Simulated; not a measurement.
# ClH₇OSi₃: single points with varied inputs

How do the results and run time of ClH₇OSi₃ respond when the settings are drawn wide?

The runs use an electronic-structure code, Gaussian basis; the settings change from run to run.

### Step 1. The geometry

An earlier PBE0-D4 in a triple-zeta def2 set relaxation fixed the geometry.

SMILES `O[Si]([SiH3])([SiH3])Cl`, 12 atoms, charge 0, spin multiplicity 1.

Atoms are counted from 1 here; the program's logs count them from 0.

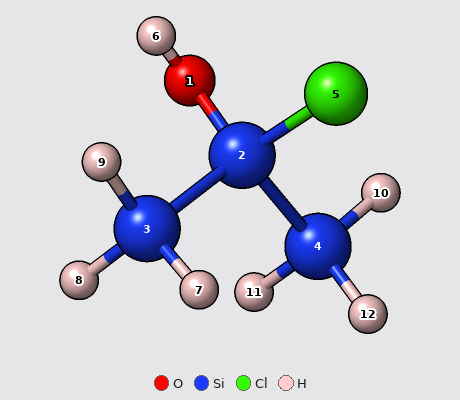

The geometry (oxygen red, silicon blue, chlorine green, hydrogen pink); atoms are numbered from 1 in the order of the file.

### Step 2. wPBEh/ANO-RCC-VTZP

in.yaml reads:

```yaml
crystal:
  periodic: [false, false, false]
  atoms:
    - {symbol: O, position_ang: [-1.739706, 0.617225, -0.925103]}
    - {symbol: Si, position_ang: [-0.190704, 0.494613, -0.381895]}
    - {symbol: Si, position_ang: [-0.069965, 0.489749, 1.961661]}
    - {symbol: Si, position_ang: [0.741518, -1.368374, -1.446491]}
    - {symbol: Cl, position_ang: [0.896486, 2.166334, -0.970796]}
    - {symbol: H, position_ang: [-2.270629, 1.352259, -0.611159]}
    - {symbol: H, position_ang: [1.352406, 0.489491, 2.392902]}
    - {symbol: H, position_ang: [-0.748147, -0.713432, 2.515904]}
    - {symbol: H, position_ang: [-0.743654, 1.707456, 2.492069]}
    - {symbol: H, position_ang: [0.696717, -1.188842, -2.920804]}
    - {symbol: H, position_ang: [-0.002051, -2.599813, -1.068920]}
    - {symbol: H, position_ang: [2.154631, -1.501667, -1.003567]}
basis:
  gaussian: {orbitals: ANO-RCC-VTZP}
hamiltonian: {xc: {name: wPBEh}}
```

Run with:

```bash
$ dft run in.yaml --threads 2 --pin off --events-out ev --progress --plain --max-ram 32768MiB --backend cpu
```

Log:

```text
Functional definition: wPBEh
  name "wPBEh"
  cite "Heyd, Scuseria & Ernzerhof, J. Chem. Phys. 118, 8207 (2003) doi:10.1063/1.1564060"
  cite "Krukau, Vydrov, Izmaylov & Scuseria, J. Chem. Phys. 125, 224106 (2006) doi:10.1063/1.2404663"
  cite "Heyd & Scuseria, J. Chem. Phys. 120, 7274 (2004) doi:10.1063/1.1668634"
  cite "Ernzerhof & Perdew, J. Chem. Phys. 109, 3313 (1998) doi:10.1063/1.476928"
  cite "Perdew, Burke & Ernzerhof, Phys. Rev. Lett. 77, 3865 (1996) doi:10.1103/PhysRevLett.77.3865"
  parent pbe
  parameter a = 0.25
  parameter omega = 0.11/bohr
  exchange = wpbe_x - a*pbe_x_sr(omega) + a*exact_x_sr(omega)
  correlation = pbe_c
2072 factors; their error is unknown
158 factors; integrals over basis functions are off by at most 1.4e-6 eV
mean field evaluation 1: about -38391.7171 eV, gradient 5.5e1 eV
mean field evaluation 2: about -38377.3161 eV, gradient 1.0e2 eV
mean field evaluation 4: about -38396.9446 eV, gradient 3.4e0 eV
mean field evaluation 8: about -38396.9798 eV, gradient 3.2e-2 eV
mean field evaluation 16: about -38397.2665 eV, gradient 5.0e-5 eV
mean field -38397.26651514 eV, -1411.0735178295 hartree, gradient 5.0e-5 eV, S^2 0.000000; 0 other end points of the search recorded, 0 dependent functions left out
reference -38397.26658127 eV, -1411.0735202596 hartree; 37, 37 occupied and 227, 227 virtual orbitals, 2072 factors
Total energy: -38397.26658127 eV, -1411.0735202596 hartree
Relativity: scalar
```

Wall time 25 s (2 threads, shared host); peak memory 0.98 GiB.

### Step 3. r2SCAN50/cc-pVDZ

This run has a point charge of 1.00 e beside it, high accuracy.

in.yaml, as its differences from that of step 2:

```diff
@@ -16,3 +16,4 @@
 basis:
-  gaussian: {orbitals: ANO-RCC-VTZP}
-hamiltonian: {xc: {name: wPBEh}}
+  gaussian: {orbitals: cc-pVDZ, point_charges: [{charge: 1.00, position_ang: [6.515, 0.876, 0.705]}]}
+hamiltonian: {xc: {name: r2SCAN50}}
+accuracy: high
```

Launched as before.

Log, cut to the lines that bear on the results:

```text
Functional definition: r2SCAN50
  name "r2SCAN50"
  cite "Bursch, Neugebauer, Ehlert & Grimme, J. Chem. Phys. 156, 134105 (2022) doi:10.1063/5.0086040"
  cite "Furness, Kaplan, Ning, Perdew & Sun, J. Phys. Chem. Lett. 11, 8208 (2020) doi:10.1021/acs.jpclett.0c02405"
  cite "Furness, Kaplan, Ning, Perdew & Sun, J. Phys. Chem. Lett. 11, 9248 (2020) doi:10.1021/acs.jpclett.0c03077"
  parent r2scan
[...]
2864 factors; integrals over basis functions are off by at most 4.2e-9 eV
[...]
mean field -38313.78740062 eV, -1408.0057169549 hartree, gradient 9.5e-8 eV, S^2 0.000000; 0 other end points of the search recorded, 0 dependent functions left out
reference -38313.78740120 eV, -1408.0057169762 hartree; 37, 37 occupied and 84, 84 virtual orbitals, 2864 factors
Total energy: -38313.78740120 eV, -1408.0057169762 hartree
```

Wall time 33 s (2 threads, shared host); peak memory 0.78 GiB.

### Step 4. B2GP-PLYP/cc-pVTZ

Set apart from the defaults: charge -1, multiplicity 2, a grid of angular degree 23.

in.yaml, as its differences from that of step 3:

```diff
@@ -16,4 +16,6 @@
 basis:
-  gaussian: {orbitals: cc-pVDZ, point_charges: [{charge: 1.00, position_ang: [6.515, 0.876, 0.705]}]}
-hamiltonian: {xc: {name: r2SCAN50}}
-accuracy: high
+  gaussian: {orbitals: cc-pVTZ, final_grid: {core_spheres: 8, valence_spheres: 7, degree: 23}}
+total_charge: -1
+magnetization: {spin_polarized: true, initial_magnetization: 1}
+hamiltonian: {xc: {name: B2GP-PLYP}}
+output: {forces: true}
```

The command is unchanged.

Log, cut to the lines that bear on the results:

```text
Functional definition: B2GP-PLYP
  name "B2GP-PLYP"
  cite "Karton, Tarnopolsky, Lamère, Schatz & Martin, J. Phys. Chem. A 112, 12868 (2008) doi:10.1021/jp801805p"
  cite "Becke, Phys. Rev. A 38, 3098 (1988) doi:10.1103/PhysRevA.38.3098"
  cite "Lee, Yang & Parr, Phys. Rev. B 37, 785 (1988) doi:10.1103/PhysRevB.37.785"
[...]
1528 factors; integrals over basis functions are off by at most 1.2e-3 eV
[...]
mean field -38291.25534474 eV, -1407.1776791740 hartree, gradient 7.9e-6 eV, S^2 0.756879; 4 other end points of the search recorded, 0 dependent functions left out
21 core orbitals not correlated: weight in the atoms' cores, before any rotation towards them, 1.000 or more for the frozen orbitals, at most 0.000 for the correlated occupied ones
reference -38291.25553833 eV, -1407.1776862883 hartree; 17, 16 occupied and 226, 227 virtual orbitals, 1528 factors
[...]
Atom 2 at    -0.069965     0.489749     1.961661 Å, force    -0.427962     0.120399    -1.487239 eV/Å
Atom 3 at     0.741518    -1.368374    -1.446491 Å, force    -0.720494     1.095807     0.530494 eV/Å
Atom 4 at     0.896486     2.166334    -0.970796 Å, force     0.661283     0.753635    -0.315537 eV/Å
Atom 5 at    -2.270629     1.352259    -0.611159 Å, force    -0.096191     0.299202     0.460407 eV/Å
Atom 6 at     1.352406     0.489491     2.392902 Å, force     0.065779     0.228391     0.330428 eV/Å
Atom 7 at    -0.748147    -0.713432     2.515904 Å, force    -0.033474     0.028018     0.100506 eV/Å
Atom 8 at    -0.743654     1.707456     2.492069 Å, force     0.162083     0.176956     0.948384 eV/Å
Atom 9 at     0.696717    -1.188842    -2.920804 Å, force     0.392111    -0.542518    -0.526880 eV/Å
Atom 10 at    -0.002051    -2.599813    -1.068920 Å, force     0.055552    -0.081522    -0.073488 eV/Å
Atom 11 at     2.154631    -1.501667    -1.003567 Å, force     0.168805    -0.134040    -0.339398 eV/Å
Dipole moment:    -0.013302     0.214414    -0.083923 e Å
```

Run time: 3.6 min. Hardware: 2 threads, shared host; peak memory 1.4 GiB.

Largest force 2.064 eV/Å, ⟨S²⟩ 0.757.

### Step 5. revPBE0/cc-pVDZ

Set apart from the defaults: atoms shaken by 0.03 Å, a grid of angular degree 47.

in.yaml reads:

```yaml
crystal:
  periodic: [false, false, false]
  atoms:
    - {symbol: O, position_ang: [-1.761124, 0.601527, -0.886768]}
    - {symbol: Si, position_ang: [-0.177631, 0.503796, -0.361146]}
    - {symbol: Si, position_ang: [-0.075763, 0.491604, 1.996263]}
    - {symbol: Si, position_ang: [0.785422, -1.329958, -1.432642]}
    - {symbol: Cl, position_ang: [0.945858, 2.175489, -0.969660]}
    - {symbol: H, position_ang: [-2.238361, 1.374622, -0.570755]}
    - {symbol: H, position_ang: [1.284601, 0.491057, 2.400005]}
    - {symbol: H, position_ang: [-0.765916, -0.720381, 2.555239]}
    - {symbol: H, position_ang: [-0.764124, 1.697467, 2.537667]}
    - {symbol: H, position_ang: [0.686717, -1.192250, -2.979472]}
    - {symbol: H, position_ang: [0.021387, -2.570253, -1.031042]}
    - {symbol: H, position_ang: [2.190250, -1.489741, -0.995650]}
basis:
  gaussian: {orbitals: cc-pVDZ, final_grid: {core_spheres: 20, valence_spheres: 16, degree: 47}}
hamiltonian: {xc: {name: revPBE0}}
output: {forces: true}
```

The command is unchanged.

Log, cut to the lines that bear on the results:

```text
Functional definition: revPBE0
  name "revPBE0"
  cite "Zhang & Yang, Phys. Rev. Lett. 80, 890 (1998) doi:10.1103/PhysRevLett.80.890"
  cite "Adamo & Barone, J. Chem. Phys. 110, 6158 (1999) doi:10.1063/1.478522"
  cite "Perdew, Burke & Ernzerhof, Phys. Rev. Lett. 77, 3865 (1996) doi:10.1103/PhysRevLett.77.3865"
[...]
1172 factors; integrals over basis functions are off by at most 1.1e-3 eV
[...]
mean field -38311.41051591 eV, -1407.9183680530 hartree, gradient 6.3e-6 eV, S^2 0.000000; 0 other end points of the search recorded, 0 dependent functions left out
[...]
reference -38311.41055786 eV, -1407.9183695947 hartree; 37, 37 occupied and 84, 84 virtual orbitals, 1172 factors
Total energy: -38311.41055786 eV, -1407.9183695947 hartree
Atom 0 at    -1.761124     0.601527    -0.886768 Å, force    -0.381371    -0.002856    -0.344480 eV/Å
[...]
Atom 2 at    -0.075763     0.491604     1.996263 Å, force    -1.435981    -0.164770    -0.453889 eV/Å
Atom 3 at     0.785422    -1.329958    -1.432642 Å, force    -0.562729    -0.388378    -0.985719 eV/Å
Atom 4 at     0.945858     2.175489    -0.969660 Å, force     0.041093     0.262841    -0.065386 eV/Å
Atom 5 at    -2.238361     1.374622    -0.570755 Å, force    -0.168914     0.138130     0.061499 eV/Å
Atom 6 at     1.284601     0.491057     2.400005 Å, force     1.593319     0.003970     0.523594 eV/Å
Atom 7 at    -0.765916    -0.720381     2.555239 Å, force     0.013585    -0.008546    -0.052148 eV/Å
Atom 8 at    -0.764124     1.697467     2.537667 Å, force    -0.085536     0.196919     0.047073 eV/Å
Atom 9 at     0.686717    -1.192250    -2.979472 Å, force     0.127811    -0.014202     0.898632 eV/Å
Atom 10 at     0.021387    -2.570253    -1.031042 Å, force     0.100735     0.109240    -0.041851 eV/Å
Atom 11 at     2.190250    -1.489741    -0.995650 Å, force     0.344114     0.022427     0.047456 eV/Å
Dipole moment:    -0.178748    -0.030109     0.220136 e Å
```

Wall time 10 s (2 threads, shared host).

Largest force 1.677 eV/Å, dipole 1.37 D.

### Step 6. PBEsol/aug-pcseg-2

Options: charge -1, multiplicity 2, restricted open-shell orbitals, coordinates scaled by 0.96, D3(BJ) dispersion.

in.yaml reads:

```yaml
crystal:
  periodic: [false, false, false]
  atoms:
    - {symbol: O, position_ang: [-1.670117, 0.592536, -0.888099]}
    - {symbol: Si, position_ang: [-0.183076, 0.474828, -0.366620]}
    - {symbol: Si, position_ang: [-0.067166, 0.470159, 1.883194]}
    - {symbol: Si, position_ang: [0.711857, -1.313639, -1.388631]}
    - {symbol: Cl, position_ang: [0.860626, 2.079680, -0.931964]}
    - {symbol: H, position_ang: [-2.179804, 1.298169, -0.586712]}
    - {symbol: H, position_ang: [1.298309, 0.469912, 2.297186]}
    - {symbol: H, position_ang: [-0.718221, -0.684895, 2.415268]}
    - {symbol: H, position_ang: [-0.713908, 1.639157, 2.392386]}
    - {symbol: H, position_ang: [0.668848, -1.141288, -2.803972]}
    - {symbol: H, position_ang: [-0.001969, -2.495821, -1.026164]}
    - {symbol: H, position_ang: [2.068445, -1.441600, -0.963425]}
basis:
  gaussian: {orbitals: aug-pcseg-2}
total_charge: -1
magnetization: {spin_polarized: false, initial_magnetization: 1}
hamiltonian: {xc: {name: PBEsol}, dispersion: d3bj}
output: {forces: true}
```

Run with:

```bash
$ dft run in.yaml --threads 2 --pin off --events-out ev --progress --plain --max-ram 32768MiB --backend cuda --devices 0, --max-vram 18GiB
```

Log, cut to the lines that bear on the results:

```text
Functional definition: PBEsol
  name "PBEsol"
  cite "Perdew et al., Phys. Rev. Lett. 100, 136406 (2008) doi:10.1103/PhysRevLett.100.136406"
  cite "Perdew, Burke & Ernzerhof, Phys. Rev. Lett. 77, 3865 (1996) doi:10.1103/PhysRevLett.77.3865"
  parent pbesol
[...]
1947 factors; their error is unknown
[...]
mean field -38231.70199550 eV, -1404.9891339563 hartree, gradient 5.5e-6 eV, S^2 0.750000; 12 other end points of the search recorded, 0 dependent functions left out
[...]
reference -38231.70204130 eV, -1404.9891356392 hartree; 38, 37 occupied and 369, 370 virtual orbitals, 1947 factors
Total energy: -38231.87269106 eV, -1404.9954069023 hartree
Atom 0 at    -1.670117     0.592536    -0.888099 Å, force    -0.630458    -2.310080    -2.046593 eV/Å
Atom 1 at    -0.183076     0.474828    -0.366620 Å, force     0.722258    -0.891212     0.796269 eV/Å
Atom 2 at    -0.067166     0.470159     1.883194 Å, force    -0.208186     0.037042    -0.620837 eV/Å
Atom 3 at     0.711857    -1.313639    -1.388631 Å, force    -0.311118     0.472808     0.311270 eV/Å
Atom 4 at     0.860626     2.079680    -0.931964 Å, force     1.269163     1.638348    -0.578184 eV/Å
Atom 5 at    -2.179804     1.298169    -0.586712 Å, force    -2.118266     2.517664     1.095586 eV/Å
Atom 6 at     1.298309     0.469912     2.297186 Å, force     1.569391     0.017993     0.579346 eV/Å
Atom 7 at    -0.718221    -0.684895     2.415268 Å, force    -0.649810    -1.183294     0.593031 eV/Å
Atom 8 at    -0.713908     1.639157     2.392386 Å, force    -0.527412     1.099851     0.631507 eV/Å
Atom 9 at     0.668848    -1.141288    -2.803972 Å, force     0.031005     0.072381    -1.458231 eV/Å
Atom 10 at    -0.001969    -2.495821    -1.026164 Å, force    -0.692229    -1.246999     0.332261 eV/Å
Atom 11 at     2.068445    -1.441600    -0.963425 Å, force     1.545662    -0.224504     0.364574 eV/Å
Dipole moment:     0.989114     0.002103     0.161978 e Å
```

It took 33 s on 1 × H100 (card shared with other runs) with 2 threads, shared host; peak host memory 1 GiB.

Largest force 3.468 eV/Å.

(Continued in part 2 of 2.)

Hardware used for the timed runs behind this: 2 threads (processor not recorded), plus one NVIDIA H100 GPU for 2 of the runs. Some GPUs were shared with other jobs. The program was a development build.
